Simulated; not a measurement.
PtTe: single-point calculation

- system: PtTe (R-3m, 4 atoms in the cell)
- method: DFT PBE, scalar-relativistic, plane waves, PAW, spin-polarised

The structure derives from an entry of the Crystallography Open Database. Figures and captions count atoms from 1; the log counts them from 0 in places.

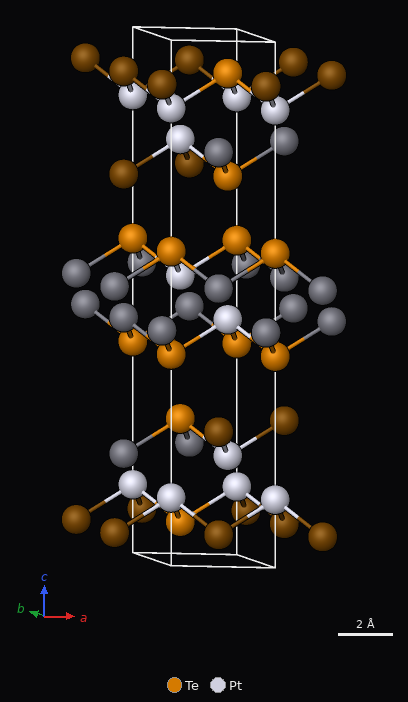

**Figure 1.** The structure as given in the input (ball-and-stick view of the cell 3 times as large as that of the calculation, set on its symmetry axes, seen slightly off an axis; neighbours outside the cell are drawn fainter). An atom can appear more than once, as a periodic image.

## Input
```yaml
crystal:
  lattice:
    - [1.9815662821, 1.1440578265, 6.66103105]
    - [-1.9815662821, 1.1440578265, 6.66103105]
    - [0.0, -2.288115653, 6.66103105]
  atoms:
    - { symbol: Te, position: [0.598, 0.598, 0.598] }
    - { symbol: Te, position: [0.402, 0.402, 0.402] }
    - { symbol: Pt, position: [0.8703333333, 0.8703333333, 0.8703333333], spin: 2.0 }
    - { symbol: Pt, position: [0.1296666667, 0.1296666667, 0.1296666667], spin: -2.0 }
basis:
  ecutwfc: 420
  ecutrho_ratio: 4
kpoints:
  mp_grid: { grid: [8, 8, 8] }
hamiltonian:
  xc: pbe
scf:
  occupations: { method: gaussian, width: 0.05 }
output:
  forces: true
  stress: true
  eigenvalues: true
  populations: true
magnetization:
  spin_polarized: true
```

Run on 4 threads of Arm Neoverse V1, 24 GiB of memory available, shared host.

Launched with:
```bash
dft run input.yaml --threads 4 --pin off --max-ram 8192MiB --backend cpu --events-out ev --progress --plain --runs-dir out
```

## The program's output
```
basis.fft_grid_basis auto: the FFT boxes are laid along the combinations [[1, 0, -1], [0, 1, -1], [0, 0, 1]] of the cell's own vectors, 3.963, 3.963 and 7.043 Å long. The dense box has 27×27×48 points. Along the cell's own vectors, as sized, it would have 48×48×48, 3.16 times as many. Of the 6 symmetry operations that the crystal satisfies within crystal.symmetry.tolerance (time reversal apart; of a slab, those that keep its plane) the dense box along the cell's own vectors carries 6, and the one as laid loses 4 of those. basis.fft_grid_basis: typed keeps the cell's own vectors: state it where this run's energies or levels are differenced outside the engine with another run's, or held beside a run that keeps those vectors.
Engine: dft, aarch64-unknown-linux-gnu
Pseudopotentials: kind: paw
Pseudopotential: Te, paw, valence charge 16, recommended cutoff 420 eV (normal), Te.paw
Pseudopotential: Pt, paw, valence charge 18, recommended cutoff 420 eV (normal), Pt.paw
Functional definition: PBE
  parameter kappa = 0.804
  parameter beta = 0.06672455060314922
  exchange = pbe_x(kappa = kappa, mu = beta*pi^2/3)
  correlation = pbe_c(beta = beta)
Crystal: 4 atoms, lattice volume = 90.604 Å³
Basis set: ecut = 420 eV, 1775 PW (Γ), FFT grids on a1−a3, a2−a3, a3, exchange–correlation on 54×54×96 points (8 copies of the dense FFT grid, shifted against one another)
Bands: 44, of which v1, the nominal top of the filled ones, is band 34 counted from 1 (33 counted from 0)
Symmetry: 6 space group operations
Space group: R3m (ITA 160), of the structure as read, at distance tolerance 4.5e-5 Å
Magnetic group: BNS 166.99 (UNI 1329), of the structure as read, at distance tolerance 4.5e-5 Å
k-points: 65 of 512 (time reversal used)
Non-local potential: Te, projectors of the file, l = 0: 2, l = 1: 2, l = 2: 2, l = 3: 2
Non-local potential: Pt, projectors of the file, l = 0: 3, l = 1: 2, l = 2: 2, l = 3: 1
PAW form: soft (Blöchl's): semilocal exchange-correlation on the pseudo side does not see the compensation charge
PAW one-centre angular grid: Te, 590 points (default); XC on 64 Gauss nodes
PAW one-centre angular grid: Pt, 590 points (default); XC on 64 Gauss nodes
Initial density: superposition of atomic densities (chi_scale 0.1, normalization cell)
Starting moments: Σ|m| = 4 μB on 2 of 4 sites
Starting magnetic order: antiferromagnet; an inversion exchanges its spin sublattices: spin-degenerate at every k-point
Initial wavefunctions: pseudopotential atomic-orbital guess
Functional: x = pbe(κ = 0.804, μ = 0.2195149727645171), c = pbe(β = 0.06672455060314922)
iter 1 solved again at ethr=2.30e-3 eV; its pass at ethr=3.10e-3 eV (dr2=1.56e0 eV) is discarded
SCF iter   1: F=—  HF=-39007.318826 eV  |F-HF|=—  |Δ(HF+E_count)|=         —  Δρ=4.09e-2 (↑4.09e-2 ↓4.09e-2)  dr2=1.57e0  dr2_m=8.76e-1  M=-0.000 μB ∫|m|=0.341 μB  β_m=0.30  ethr=2.30e-3  ⟨swp⟩=1.6  Hψ=29976  notcnv=0
Mixer restart at iter 1: flushing history
preconditioner: auto → Kerker (q_TF=auto, 2.601 Å⁻¹)  [metal: Δε(μ)=0.031 eV  Ē_g=10.273 eV  σ=0.050 eV  W_gap=0.33  n_scr=28 (ndim 8)  ℏωp=22.1 eV  f_vac=0.010  D(μ)=1.87/eV (n_scr^D=10)]
spin=Collinear: Kerker preconditioning applied to the charge; magnetization (m = ρ↑ − ρ↓) channel mixes plain (no charge-response kernel on spin).
SCF iter   2: F=—  HF=-39007.239029 eV  |F-HF|=—  |Δ(HF+E_count)|=   7.98e-2  Δρ=2.95e-2 (↑2.95e-2 ↓2.95e-2)  dr2=7.95e-1  dr2_m=4.58e-1  M=0.000 μB ∫|m|=0.250 μB  β_m=0.65  ethr=2.30e-3  ⟨swp⟩=2.0  Hψ=6930  notcnv=0
SCF iter   3: F=—  HF=-39007.239683 eV  |F-HF|=—  |Δ(HF+E_count)|=   6.54e-4  Δρ=3.32e-3 (↑3.32e-3 ↓3.32e-3)  dr2=8.91e-2  dr2_m=1.72e-3  M=-0.000 μB ∫|m|=0.027 μB  β_m=0.82  ethr=1.17e-3  ⟨swp⟩=2.4  Hψ=9281  notcnv=0  defer=248
SCF iter   4: F=—  HF=-39007.226259 eV  |F-HF|=—  |Δ(HF+E_count)|=   1.34e-2  Δρ=1.41e-3 (↑1.41e-3 ↓1.41e-3)  dr2=1.23e-2  dr2_m=2.04e-6  M=0.000 μB ∫|m|=0.003 μB  β_m=0.91  ethr=1.31e-4  ⟨swp⟩=2.0  Hψ=7484  notcnv=0  defer=530
SCF iter   5: F=—  HF=-39007.225450 eV  |F-HF|=—  |Δ(HF+E_count)|=   8.08e-4  Δρ=4.27e-4 (↑4.26e-4 ↓4.27e-4)  dr2=2.65e-3  dr2_m=1.28e-5  M=0.000 μB ∫|m|=0.002 μB  β_m=0.96  ethr=1.80e-5  ⟨swp⟩=2.1  Hψ=9737  notcnv=0  defer=530
SCF iter   6: F=—  HF=-39007.225259 eV  |F-HF|=—  |Δ(HF+E_count)|=   1.91e-4  Δρ=1.37e-4 (↑1.37e-4 ↓1.37e-4)  dr2=2.09e-4  dr2_m=6.50e-7  M=-0.000 μB ∫|m|=0.001 μB  β_m=0.98  ethr=3.90e-6  ⟨swp⟩=2.0  Hψ=5922  notcnv=0  defer=530
SCF iter   7: F=—  HF=-39007.225257 eV  |F-HF|=—  |Δ(HF+E_count)|=   1.96e-6  Δρ=3.48e-5 (↑3.48e-5 ↓3.36e-5)  dr2=7.66e-6  dr2_m=1.07e-7  M=-0.000 μB ∫|m|=0.000 μB  β_m=0.99  ethr=3.07e-7  ⟨swp⟩=2.0  Hψ=7693  notcnv=0  defer=530
SCF iter   8: F=—  HF=-39007.225259 eV  |F-HF|=—  |Δ(HF+E_count)|=   1.51e-6  Δρ=1.37e-5 (↑1.37e-5 ↓1.35e-5)  dr2=1.12e-6  dr2_m=1.24e-9  M=-0.000 μB ∫|m|=0.000 μB  β_m=0.99  ethr=1.13e-8  ⟨swp⟩=2.0  Hψ=7585  notcnv=0  defer=530
SCF iter   9: F=—  HF=-39007.225259 eV  |F-HF|=—  |Δ(HF+E_count)|=   5.38e-7  Δρ=5.95e-6 (↑5.95e-6 ↓5.91e-6)  dr2=2.05e-7  dr2_m=6.62e-10  M=-0.000 μB ∫|m|=0.000 μB  β_m=1.00  ethr=1.65e-9  ⟨swp⟩=2.0  Hψ=9072  notcnv=0  defer=530
SCF iter  10: F=-39007.225259 eV  HF=-39007.225259 eV  |F-HF|=1.06e-8  |Δ(HF+E_count)|=   1.05e-7  Δρ=2.14e-6 (↑2.14e-6 ↓2.10e-6)  dr2=2.18e-8  dr2_m=5.56e-11  M=-0.000 μB ∫|m|=0.000 μB  ethr=1.47e-10  ⟨swp⟩=8.4  Hψ=28580  notcnv=0
SCF 1 converged in 10 iterations: F = -39007.225259 eV  dr2 = 2.18e-8
  greatest PAW one-centre occupation: 1.000 electrons in one spin orbital (limit 2), on the Pt atom at site 2 (counted from 0), in its partial waves of l = 0
```

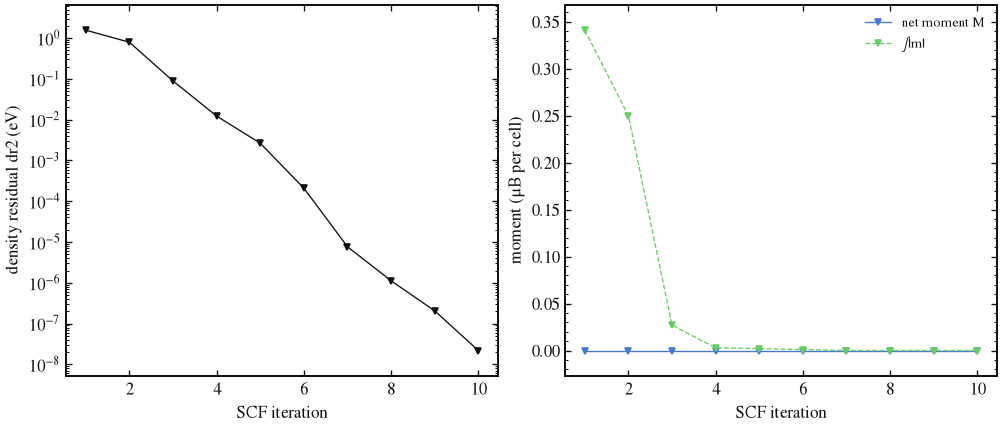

**Figure 2.** Convergence of the self-consistent field: density residual dr2 and magnetic moment against the SCF iteration. The residual falls at every step. The net moment stays at 0.0 μB per cell, and ∫|m| falls to zero.

```
WARN: the starting moments were not kept: the SCF closed with an absolute magnetisation of 6.6e-6 μB, where they sum to 4 μB in size (2 sites). That is at most 0.1 of that sum. Measured as dr2_m measures the in/out step, that magnetisation stands 3.2e-12 eV from none, at or under the dr2_threshold of 1.0e-7 eV: it is no larger than a step whose dr2_m would equal this threshold. The system may hold no moment; this SCF shows only that its start led to no more than that. To try another start: raise the starting moments (crystal.atoms[].spin, magnetization.per_species, magnetization.initial_magnetization, or on a non-collinear deck that types none of these the spinor_matrix: blocks that start its atoms; where the total moment is fixed, keep their sum and leave initial_magnetization as it is; typed ones take the place of any that the run laid by itself, positive ones on a crystal's lanthanoids without a Hubbard term where scf.initial_density.shell_occupations: [] is typed) or, if the notice of its spin-set hold's release reads "site moments contracting" or "site moments show no strong build", lengthen the hold (scf.mixing.spin_hold: { on: { confirm: 4 } }). Each may lead to a state that holds a moment. A second SCF, from the converged charge density, with the starting moments and any scf.initial_density.shell_occupations laid on it anew, would have followed, and was not run: the deck does not ask for one (magnetization.retry_lost_moments is false, the default). To let it run, set magnetization.retry_lost_moments: true and run the deck again, where that key's refused combinations let it; where memory then withholds it, that run's warning says so.
SCF converged after 10 iterations
Magnetization: -0.0000 μB (34.0000 up, 34.0000 down)
Absolute magnetization: 0.0000 μB (∫|ρ↑−ρ↓|, with the PAW one-centre terms)
Spin contamination: 0.0000 ħ² per cell (⟨S²⟩ above its minimum at these occupations)
Per-site moments (μB) at R_I (Å): [(4.364018408515463e-7, 1.0694302471808161), (-4.4175179951631905e-7, 1.0694302471808157), (-7.118704753189729e-7, 1.0694302471808161), (7.10184844717749e-7, 1.0694302471808157)]
Free energy (F): -39007.225259 eV
Harris-Foulkes:  -39007.225259 eV  (|F-HF|=1.06e-8)
Internal energy: -39007.222276 eV  (E = F + TS)
E sigma→0 (E₀):  -39007.223768 eV
Entropy (-TS):   -0.002983 eV (-0.746 meV/atom)
Fermi energy:    14.608045 eV
--- Per-component energies (eV) ---
  E_band       = -924.675372
  E_kinetic    = 1641.842329
  E_local      = -6983.844415  (includes V_loc(G=0)·N_el)
  E_nonlocal   = -221.457528
  E_hartree    = 3397.717317
  E_xc         = -774.310978
  E_vxc        = -816.929368  (∫ρ·V_xc dr)
  E_paw        = -28234.257182  (= ΣΔE_a)
  E_vpaw       = -1339.719520  (= ΣTr[D̂ρ^β])
  E_aug_tail   = -0.000030  (compensation charges beyond the density's cutoff)
  E_ewald      = -7832.911790
  E_smearing   = -0.002983  (= −TS)
  E_closure    = 0.000000  (closes the sum)
  Σ components = -39007.225259   (vs F -39007.225259, Δ=0.00e0)
--- Forces (eV/Å), atoms counted from 1 ---
  atom   1  Te     0.00000000    -0.00000000     0.36558412
  atom   2  Te     0.00000000     0.00000000    -0.36558472
  atom   3  Pt     0.00000000     0.00000000    -0.12261513
  atom   4  Pt     0.00000000     0.00000000     0.12261811
  max |Σ_I F_I| component: 2.38e-6 eV/Å
--- Stress (GPa, compression-positive) ---
        5.396369       0.000000       0.000000
        0.000000       5.396369      -0.000000
        0.000000      -0.000000       4.141360
  P = ⅓ Tr σ = 4.9780 GPa (49.780 kbar)
--- Band table (eV; the first three rows and the last of 130) ---
  k-point 0 ↑: bands = ["-83.8257", "-83.8043", "-38.1806", "-38.1806", "-38.0511", "-38.0511", "-38.0048", "-37.9031", "-22.7788", "-22.7788", "-22.7751", "-22.7751", "-22.7527", "-22.7527", "-22.7501", "-22.7501", "-22.7441", "-22.7422", "1.2584", "2.8094", "7.7869", "9.0889", "9.0889", "9.7602", "9.7602", "10.1974", "11.5386", "11.5386", "12.5953", "12.5953", "12.8390", "15.2850", "15.2850", "15.4465", "15.8969", "17.4605", "17.4605", "19.2444", "20.6894", "20.9905", "20.9905", "22.5521", "22.7269", "22.7269"]
  k-point 1 ↑: bands = ["-83.8249", "-83.8050", "-38.1830", "-38.1806", "-38.0672", "-38.0490", "-37.9891", "-37.9036", "-22.7789", "-22.7784", "-22.7754", "-22.7746", "-22.7530", "-22.7528", "-22.7503", "-22.7497", "-22.7437", "-22.7418", "1.4188", "2.8649", "7.9494", "9.1235", "9.1641", "9.5517", "9.9628", "10.2581", "11.1612", "11.3060", "12.5688", "12.6146", "12.9071", "14.0167", "15.1955", "15.7216", "16.3328", "16.8504", "17.0414", "19.8834", "20.2557", "20.9028", "21.4081", "21.7781", "22.8993", "23.2143"]
  k-point 2 ↑: bands = ["-83.8229", "-83.8070", "-38.1884", "-38.1803", "-38.0925", "-38.0443", "-37.9646", "-37.9055", "-22.7790", "-22.7775", "-22.7759", "-22.7734", "-22.7539", "-22.7529", "-22.7507", "-22.7488", "-22.7429", "-22.7408", "1.8482", "3.0196", "8.2322", "8.7373", "9.2599", "9.7299", "10.2644", "10.4963", "10.8792", "11.0762", "12.3150", "12.4556", "12.7360", "12.9670", "14.0578", "14.9179", "15.8356", "16.2844", "17.8765", "19.0230", "19.9863", "21.3569", "22.2248", "22.6323", "22.7878", "24.1282"]
  k-point 64 ↓: bands = ["-83.8257", "-83.8043", "-38.1806", "-38.1806", "-38.0511", "-38.0511", "-38.0048", "-37.9032", "-22.7789", "-22.7789", "-22.7751", "-22.7751", "-22.7532", "-22.7532", "-22.7497", "-22.7497", "-22.7448", "-22.7415", "1.8354", "1.9495", "9.1153", "9.1162", "9.1162", "9.6990", "9.6990", "9.7568", "11.5533", "11.5533", "12.6119", "12.6119", "12.8897", "12.9776", "15.8517", "15.8517", "16.5560", "16.5560", "18.1268", "19.1975", "19.4095", "21.4162", "21.4162", "22.9841", "22.9841", "23.8317"]
--- Löwdin populations: 4 sites ---
  site symbol       q [e]    m [muB]
     0     Te     15.8959     0.0000
     1     Te     15.8959    -0.0000
     2     Pt     17.8930    -0.0000
     3     Pt     17.8930     0.0000
  spilling = 0.006209 (of n_electrons = 68.000000)
```

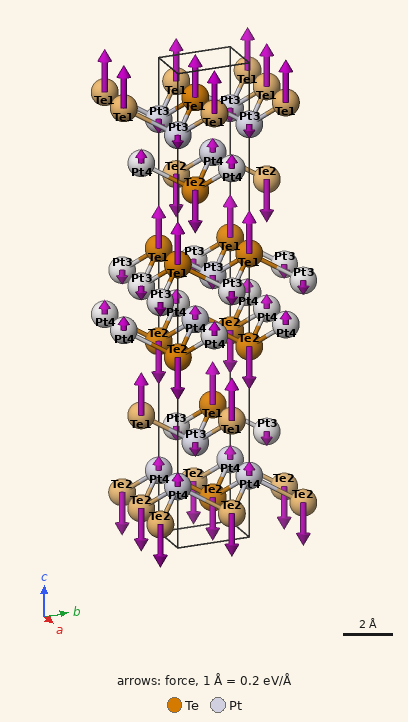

**Figure 3.** Forces on the atoms as pink arrows (ball-and-stick view of the cell 3 times as large as that of the calculation, set on its symmetry axes, seen slightly off an axis; neighbours outside the cell are drawn fainter; atoms are numbered from 1 in the order of the input). The largest act on Te1, Te2 (0.37 eV/Å); Pt3, Pt4 (0.12 eV/Å). The geometry is not a stationary point of this energy.

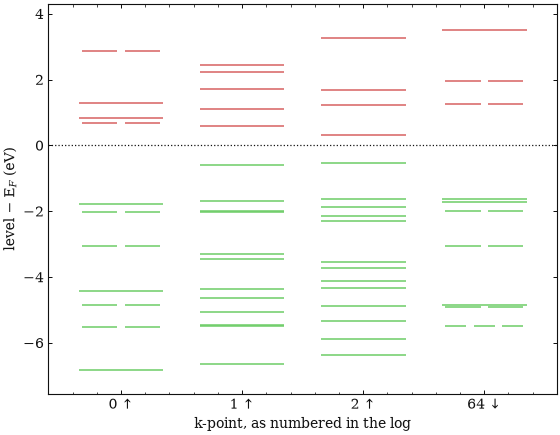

**Figure 4.** Kohn–Sham levels near the Fermi level (dotted) at the few k-points that the log prints; levels within 0.02 eV of each other stand side by side. The system is metallic on the full mesh.

## Key numbers

```csv
quantity,value
outcome,converged
space group (tolerance 0.01 Å),R-3m (166)
electrons treated,68
free energy,−39007.2253 eV
Fermi energy,14.608 eV
gap on the k-point mesh,none (metallic)
net moment of the cell,0.00 μB
integrated absolute moment,0.00 μB
pressure,4.98 GPa
largest force (length of the vector),0.366 eV/Å
wall time,46 s (CPU time 3 min)
peak memory,0.81 GiB
```

## Notes

Warnings of the run: some starting moments were not kept. Spin–orbit coupling is left out, which matters for Pt.
